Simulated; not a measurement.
# Run report: MoW₁₂S₂₆, single-point calculation (part 1 of 2)

MoW₁₂S₂₆ (defect cell, 39 atoms in the cell), computed with DFT, PBE, plane waves, PAW, spin-polarised.

The structure derives from a Materials Project entry.

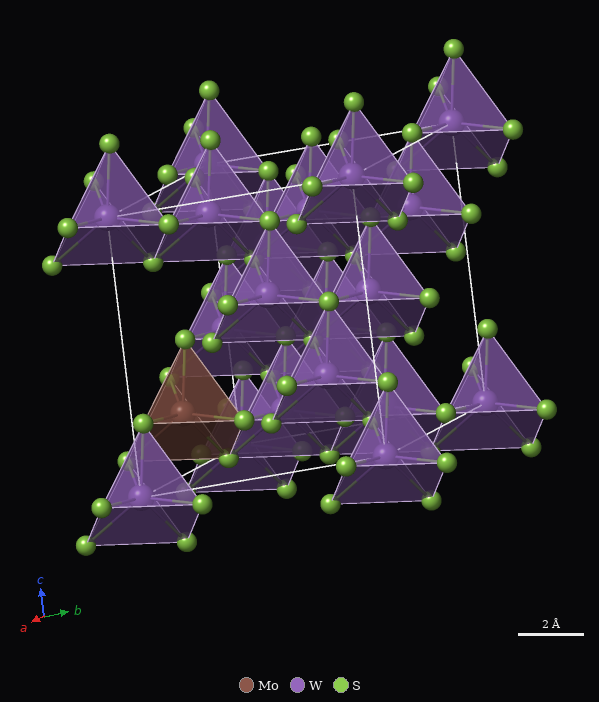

*The input geometry (polyhedral view of the cell of the calculation, seen slightly off an axis; polyhedra are completed across the faces of the cell). An atom can appear more than once, as a periodic image.*

### The input
```yaml
crystal:
  lattice:
    - [-4.781620989, -4.601116942, 7.4744493696]
    - [6.375494652, -1.8404467768, 7.4744493696]
    - [-1.593873663, 6.4415637188, 7.4744493696]
  atoms:
    - { symbol: Mo, position: [0.6924038591, 0.0780289589, 0.231647943], spin: 2.0 }
    - { symbol: W, position: [2.53556e-05, 0.0007530374, 0.0013219599] }
    - { symbol: W, position: [0.4620704968, 0.3856612527, 0.1543279196] }
    - { symbol: W, position: [0.9234412004, 0.770549195, 0.3080996722] }
    - { symbol: W, position: [0.3849035127, 0.1544960238, 0.4626740356] }
    - { symbol: W, position: [0.8462658016, 0.5398298787, 0.6159634743] }
    - { symbol: W, position: [0.7688416648, 0.3090874038, 0.924137895] }
    - { symbol: W, position: [0.2309704072, 0.6933299098, 0.0777772827] }
    - { symbol: W, position: [0.1541751117, 0.4623799787, 0.3855163632] }
    - { symbol: W, position: [0.6150938028, 0.8477096387, 0.539263288] }
    - { symbol: W, position: [0.076721225, 0.2319437239, 0.6934229139] }
    - { symbol: W, position: [0.5385297021, 0.6166200868, 0.8468947156] }
    - { symbol: W, position: [0.3076783123, 0.9242044908, 0.7702014383] }
    - { symbol: S, position: [0.0957592616, 0.4814456453, 0.6350071567] }
    - { symbol: S, position: [0.4038446677, 0.4041095418, 0.4041086848] }
    - { symbol: S, position: [0.8648770802, 0.7894804235, 0.5577216262] }
    - { symbol: S, position: [0.3262923181, 0.1737326775, 0.7121946429] }
    - { symbol: S, position: [0.7880484245, 0.5586176711, 0.8655223044] }
    - { symbol: S, position: [0.2497055889, 0.9428431472, 0.0197440234] }
    - { symbol: S, position: [0.1729674633, 0.7119456684, 0.3273034865] }
    - { symbol: S, position: [0.6340108599, 0.0967080182, 0.4812752114] }
    - { symbol: S, position: [0.5571999219, 0.866138719, 0.7889316914] }
    - { symbol: S, position: [0.0184574681, 0.2505557431, 0.9430831994] }
    - { symbol: S, position: [0.4805041045, 0.6353275766, 0.0964219791] }
    - { symbol: S, position: [0.9420224545, 0.0196668457, 0.2503375974] }
    - { symbol: S, position: [0.7110721226, 0.3276694382, 0.1732462792] }
    - { symbol: S, position: [0.955677162, 0.3413356545, 0.4949207043] }
    - { symbol: S, position: [0.263835766, 0.2641075041, 0.2641254329] }
    - { symbol: S, position: [0.7248850805, 0.6494852245, 0.4176867206] }
    - { symbol: S, position: [0.186193797, 0.0336446845, 0.5721111596] }
    - { symbol: S, position: [0.6479728801, 0.4185088217, 0.7254291905] }
    - { symbol: S, position: [0.1095498887, 0.80272961, 0.8796079675] }
    - { symbol: S, position: [0.0328641958, 0.5718650454, 0.1872116699] }
    - { symbol: S, position: [0.4940664429, 0.9567649435, 0.341314795] }
    - { symbol: S, position: [0.4170440998, 0.7260196128, 0.6487818388] }
    - { symbol: S, position: [0.8784754314, 0.1105293879, 0.8030827154] }
    - { symbol: S, position: [0.3403542516, 0.4952009472, 0.9563001376] }
    - { symbol: S, position: [0.8020843365, 0.879711007, 0.1103685299] }
    - { symbol: S, position: [0.5711413121, 0.1877036867, 0.0333042717] }
  host:
    lattice:
      - [1.593873663, 0.9202233884, 7.4744493696]
      - [-1.593873663, 0.9202233884, 7.4744493696]
      - [0.0, -1.8404467768, 7.4744493696]
    atoms:
      - { symbol: W, position: [0.0006774491, 0.0006774491, 0.0006774491] }
      - { symbol: S, position: [0.4040742703, 0.4040742703, 0.4040742703] }
      - { symbol: S, position: [0.2639482806, 0.2639482806, 0.2639482806] }
basis:
  ecutwfc: 420
  xc_grid: 2
kpoints:
  mp_grid: { grid: [2, 2, 2], shift: [0.5, 0.5, 0.5] }
hamiltonian:
  xc: pbe
scf:
  occupations: { method: gaussian, width: 0.01 }
output:
  forces: true
  eigenvalues: true
magnetization:
  spin_polarized: true
```

Launched with:
```bash
dft run input.yaml --threads 4 --pin off --max-ram 10240MiB --backend cpu --events-out ev --progress --plain --runs-dir out
```

### The program's output
```
Engine: dft, x86_64-unknown-linux-gnu
Pseudopotentials: kind: paw
Pseudopotential: Mo, paw, valence charge 14, recommended cutoff 420 eV (normal), Mo.paw
Pseudopotential: W, paw, valence charge 14, recommended cutoff 420 eV (normal), W.paw
Pseudopotential: S, paw, valence charge 6, recommended cutoff 420 eV (normal), S.paw
Functional definition: PBE
  parameter kappa = 0.804
  parameter beta = 0.06672455060314922
  exchange = pbe_x(kappa = kappa, mu = beta*pi^2/3)
  correlation = pbe_c(beta = beta)
Crystal: 39 atoms, lattice volume = 855.108 Å³
Basis set: ecut = 420 eV, 16705 PW (Γ), exchange–correlation on 144×144×144 points (8 copies of the dense FFT grid, shifted against one another)
Bands: 209, of which v1, the nominal top of the filled ones, is band 169 counted from 1 (168 counted from 0)
Symmetry: 1 space group operations
Space group: P1 (ITA 1), of the structure as read, at distance tolerance 9.5e-5 Å
Magnetic group: BNS 1.1 (UNI 1), of the structure as read, at distance tolerance 9.5e-5 Å
k-points: 4 of 8 (time reversal used)
Non-local potential: Mo, projectors of the file, l = 0: 3, l = 1: 2, l = 2: 2, l = 3: 1
Non-local potential: W, projectors of the file, l = 0: 3, l = 1: 2, l = 2: 2, l = 3: 1
Non-local potential: S, projectors of the file, l = 0: 2, l = 1: 2, l = 2: 2
PAW form: soft (Blöchl's): semilocal exchange-correlation on the pseudo side does not see the compensation charge
PAW one-centre angular grid: Mo, 590 points (default); XC on 64 Gauss nodes
PAW one-centre angular grid: W, 590 points (default); XC on 64 Gauss nodes
PAW one-centre angular grid: S, 110 points (default); XC on 64 Gauss nodes
Initial density: superposition of atomic densities (chi_scale 0.1, normalization cell)
Starting moments: Σ|m| = 2 μB on 1 of 39 sites
Initial wavefunctions: pseudopotential atomic-orbital guess
Functional: x = pbe(κ = 0.804, μ = 0.2195149727645171), c = pbe(β = 0.06672455060314922)
SCF iter   1: F=—  HF=-153066.212182 eV  |F-HF|=—  |Δ(HF+E_count)|=         —  Δρ=2.69e-2 (↑2.69e-2 ↓2.18e-2)  dr2=2.11e1  dr2_m=5.68e-1  M=0.000 μB ∫|m|=0.704 μB  β_m=0.30  ethr=3.10e-3  ⟨swp⟩=7.0  Hψ=7180  notcnv=0  defer=28
Mixer restart at iter 1: flushing history
preconditioner: auto → Resta (q_TF=auto, 2.337 Å⁻¹)  ε∞=6.1  [insulator: Δε(μ)=1.955 eV  Ē_g=8.608 eV  σ=0.010 eV  W_gap=1.00  n_scr=184 (ndim 8)  ℏωp=19.4 eV  f_vac=0.167  D(μ)=0.00/eV (n_scr^D=0)  ε∞_Penn≈6.1]
spin=Collinear: Resta preconditioning applied to the charge; magnetization (m = ρ↑ − ρ↓) channel mixes plain (no charge-response kernel on spin).
SCF iter   2: F=—  HF=-153062.523451 eV  |F-HF|=—  |Δ(HF+E_count)|=    3.69e0  Δρ=1.73e-2 (↑1.73e-2 ↓1.44e-2)  dr2=8.38e0  dr2_m=3.35e-1  M=0.000 μB ∫|m|=0.489 μB  β_m=0.50  ethr=3.10e-3  ⟨swp⟩=2.0  Hψ=2620  notcnv=0  defer=272
SCF iter   3: F=—  HF=-153060.276020 eV  |F-HF|=—  |Δ(HF+E_count)|=    2.25e0  Δρ=5.70e-3 (↑5.19e-3 ↓5.70e-3)  dr2=1.01e0  dr2_m=4.25e-2  M=0.000 μB ∫|m|=0.210 μB  β_m=0.63  ethr=2.48e-3  ⟨swp⟩=2.9  Hψ=2716  notcnv=0  defer=272
SCF iter   4: F=—  HF=-153060.144636 eV  |F-HF|=—  |Δ(HF+E_count)|=   1.31e-1  Δρ=1.52e-3 (↑1.52e-3 ↓1.35e-3)  dr2=1.45e-1  dr2_m=1.65e-3  M=0.000 μB ∫|m|=0.083 μB  β_m=0.68  ethr=2.99e-4  ⟨swp⟩=3.4  Hψ=2838  notcnv=0  defer=266
SCF iter   5: F=—  HF=-153060.139748 eV  |F-HF|=—  |Δ(HF+E_count)|=   4.89e-3  Δρ=5.28e-4 (↑5.27e-4 ↓5.28e-4)  dr2=2.29e-2  dr2_m=6.70e-5  M=0.000 μB ∫|m|=0.035 μB  β_m=0.84  ethr=4.29e-5  ⟨swp⟩=2.5  Hψ=2234  notcnv=0  defer=266
SCF iter   6: F=—  HF=-153060.149163 eV  |F-HF|=—  |Δ(HF+E_count)|=   9.42e-3  Δρ=2.47e-4 (↑2.42e-4 ↓2.47e-4)  dr2=5.08e-3  dr2_m=7.37e-6  M=0.000 μB ∫|m|=0.006 μB  β_m=0.92  ethr=6.76e-6  ⟨swp⟩=2.0  Hψ=2556  notcnv=0  defer=266
SCF iter   7: F=—  HF=-153060.151583 eV  |F-HF|=—  |Δ(HF+E_count)|=   2.42e-3  Δρ=2.31e-4 (↑2.28e-4 ↓2.31e-4)  dr2=5.95e-3  dr2_m=9.09e-7  M=0.000 μB ∫|m|=0.002 μB  β_m=0.75  ethr=1.50e-6  ⟨swp⟩=2.0  Hψ=2454  notcnv=0  defer=266
SCF iter   8: F=—  HF=-153060.151228 eV  |F-HF|=—  |Δ(HF+E_count)|=   3.55e-4  Δρ=5.32e-5 (↑5.28e-5 ↓5.32e-5)  dr2=1.65e-4  dr2_m=5.05e-7  M=0.000 μB ∫|m|=0.002 μB  β_m=0.85  ethr=1.50e-6  ⟨swp⟩=2.0  Hψ=2220  notcnv=0  defer=266
SCF iter   9: F=—  HF=-153060.151411 eV  |F-HF|=—  |Δ(HF+E_count)|=   1.83e-4  Δρ=1.97e-5 (↑1.97e-5 ↓1.80e-5)  dr2=2.76e-5  dr2_m=4.45e-8  M=0.000 μB ∫|m|=0.001 μB  β_m=0.93  ethr=4.87e-8  ⟨swp⟩=2.0  Hψ=2779  notcnv=0  defer=266
SCF iter  10: F=—  HF=-153060.151432 eV  |F-HF|=—  |Δ(HF+E_count)|=   2.05e-5  Δρ=1.28e-5 (↑1.24e-5 ↓1.28e-5)  dr2=1.53e-5  dr2_m=1.38e-8  M=0.000 μB ∫|m|=0.000 μB  β_m=0.82  ethr=8.15e-9  ⟨swp⟩=2.0  Hψ=2664  notcnv=0  defer=266
SCF iter  11: F=—  HF=-153060.151432 eV  |F-HF|=—  |Δ(HF+E_count)|=   3.45e-7  Δρ=7.88e-6 (↑7.21e-6 ↓7.88e-6)  dr2=5.57e-6  dr2_m=3.24e-9  M=0.000 μB ∫|m|=0.000 μB  β_m=0.65  ethr=4.52e-9  ⟨swp⟩=2.0  Hψ=2365  notcnv=0  defer=266
SCF iter  12: F=—  HF=-153060.151432 eV  |F-HF|=—  |Δ(HF+E_count)|=   4.15e-8  Δρ=2.27e-6 (↑1.81e-6 ↓2.27e-6)  dr2=2.50e-7  dr2_m=1.27e-9  M=0.000 μB ∫|m|=0.000 μB  β_m=0.82  ethr=1.65e-9  ⟨swp⟩=2.0  Hψ=2068  notcnv=0  defer=266
SCF iter  13: F=—  HF=-153060.151432 eV  |F-HF|=—  |Δ(HF+E_count)|=   3.48e-7  Δρ=6.46e-7 (↑6.07e-7 ↓6.46e-7)  dr2=2.53e-8  dr2_m=5.31e-11  M=0.000 μB ∫|m|=0.000 μB  β_m=0.83  ethr=7.40e-11  ⟨swp⟩=2.0  Hψ=2928  notcnv=0  defer=266
SCF iter  14: F=-153060.151432 eV  HF=-153060.151432 eV  |F-HF|=1.78e-8  |Δ(HF+E_count)|=   1.58e-8  Δρ=4.98e-7 (↑4.98e-7 ↓4.77e-7)  dr2=2.44e-8  dr2_m=1.52e-11  M=0.000 μB ∫|m|=0.000 μB  ethr=7.49e-12  ⟨swp⟩=10.5  Hψ=7848  notcnv=0
SCF 1 converged in 14 iterations: F = -153060.151432 eV  dr2 = 2.44e-8
  greatest PAW one-centre occupation: 1.000 electrons in one spin orbital (limit 2), on the W atom at site 6 (counted from 0), in its partial waves of l = 0
```

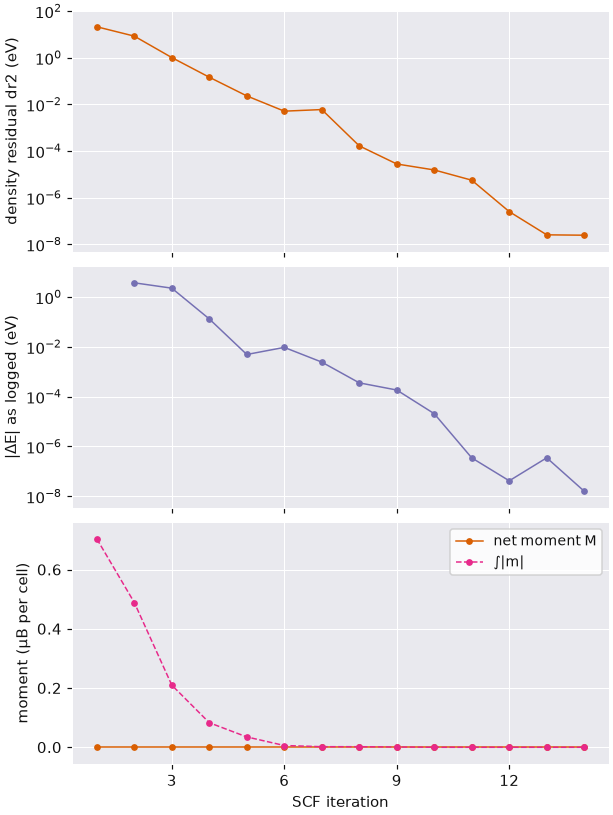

*Convergence of the self-consistent field: density residual dr2, size of the energy change and magnetic moment against the SCF iteration.*

The residual falls almost steadily, with no more than small rises. The net moment stays at 0.0 μB per cell, and ∫|m| falls to zero.

```
WARN: the starting moments were not kept: the SCF closed with an absolute magnetisation of 1.7e-5 μB, where they sum to 2 μB in size (1 site). That is at most 0.1 of that sum. Measured as dr2_m measures the in/out step, that magnetisation stands 8.7e-12 eV from none, at or under the dr2_threshold of 1.0e-7 eV: it is no larger than a step whose dr2_m would equal this threshold. The system may hold no moment; this SCF shows only that its start led to no more than that. To try another start: raise the starting moments (crystal.atoms[].spin, magnetization.per_species, magnetization.initial_magnetization, or on a non-collinear deck that types none of these the spinor_matrix: blocks that start its atoms; where the total moment is fixed, keep their sum and leave initial_magnetization as it is; typed ones take the place of any that the run laid by itself, positive ones on a crystal's lanthanoids without a Hubbard term where scf.initial_density.shell_occupations: [] is typed) or, if the notice of its spin-set hold's release reads "site moments contracting" or "site moments show no strong build", lengthen the hold (scf.mixing.spin_hold: { on: { confirm: 4 } }). Each may lead to a state that holds a moment. A second SCF, from the converged charge density, with the starting moments and any scf.initial_density.shell_occupations laid on it anew, would have followed, and was not run: the deck does not ask for one (magnetization.retry_lost_moments is false, the default). To let it run, set magnetization.retry_lost_moments: true and run the deck again, where that key's refused combinations let it; where memory then withholds it, that run's warning says so.
SCF converged after 14 iterations
Magnetization: 0.0000 μB (169.0000 up, 169.0000 down)
Absolute magnetization: 0.0000 μB (∫|ρ↑−ρ↓|, with the PAW one-centre terms)
Spin contamination: 0.0000 ħ² per cell (⟨S²⟩ above its minimum at these occupations)
Per-site moments (μB) at R_I (Å): [(3.528275299214173e-6, 0.998175501770132), (1.943728354838114e-7, 0.9962520717404679), (1.6549245788465262e-7, 0.996240802406926), (3.2736593841341315e-7, 0.9963434830531448), (3.075078455459456e-7, 0.9963283225831412), (-2.197014084951063e-7, 0.9981674943080603), (3.0534852156851936e-7, 0.9963068815781849), (-1.9641549496995643e-7, 0.9979137938211818), (-2.2392123831159828e-7, 0.9981823446415513), (1.7604826236426947e-7, 0.9962279756575118), (-1.5850852264603478e-7, 0.9981877203339814), (-1.985827100753207e-7, 0.9979008205270686), (-2.6505710401338386e-7, 0.9979151228389346), (7.623397187990788e-8, 0.9981792428570077), (-8.513290572512181e-8, 0.9983079946573583), (-9.263668673947011e-8, 0.9982743533131468), (-2.1230836666405806e-8, 0.9979171226579269), (-2.0832850928723154e-8, 0.9979008205270686), (2.903817769404599e-10, 0.9980146462123894), (-2.4693442265062722e-8, 0.9979137938211818), (-4.993543619249178e-7, 0.9962279756575118), (3.005254606854842e-9, 0.9979831919295272), (-9.889846495688963e-8, 0.998302408095841), (-5.5571334252297805e-9, 0.9979854555201572), (-5.014440671171166e-7, 0.9962844717109147), (-4.973261866890698e-7, 0.996240802406926), (7.457290142877724e-8, 0.9981674943080603), (-8.526556530926168e-8, 0.9983058565482887), (-9.079277732371763e-8, 0.9982941499233822), (-1.9358118412426577e-8, 0.9979151228389346), (-1.9168282196187654e-8, 0.9979384448143332), (2.4058239542882667e-9, 0.9980209786253668), (-2.4114390473419872e-8, 0.9979191615450713), (-5.002333438370106e-7, 0.9962401397942322), (7.950113546600072e-9, 0.9979949730463389), (-9.86931435384004e-8, 0.9982743055154544), (-2.6869941115423076e-9, 0.9980282540452612), (-5.040089962575156e-7, 0.9962520717404679), (-4.969993282257075e-7, 0.9962620992905327)]
Free energy (F): -153060.151432 eV
Harris-Foulkes:  -153060.151432 eV  (|F-HF|=1.78e-8)
Internal energy: -153060.151432 eV  (E = F + TS)
E sigma→0 (E₀):  -153060.151432 eV
Fermi energy:    8.844432 eV
--- Per-component energies (eV) ---
  E_band       = -3456.485910
  E_kinetic    = 8634.752886
  E_local      = -35874.401036  (includes V_loc(G=0)·N_el)
  E_nonlocal   = 886.071405
  E_hartree    = 15023.373659
  E_xc         = -5917.718371
  E_vxc        = -5376.179708  (∫ρ·V_xc dr)
  E_paw        = -121558.140724  (= ΣΔE_a)
  E_vpaw       = -1773.480681  (= ΣTr[D̂ρ^β])
  E_aug_tail   = -0.000665  (compensation charges beyond the density's cutoff)
  E_ewald      = -14254.088586
  E_smearing   = -0.000000  (= −TS)
  E_closure    = 0.000000  (closes the sum)
  Σ components = -153060.151432   (vs F -153060.151432, Δ=0.00e0)
```

The run behind this (39 atoms in its input) took 99 s of wall time on 4 threads of virtual AMD Turin (Zen 5), with a peak memory of 3.7 GiB. The machine was shared, and the program was a development build.
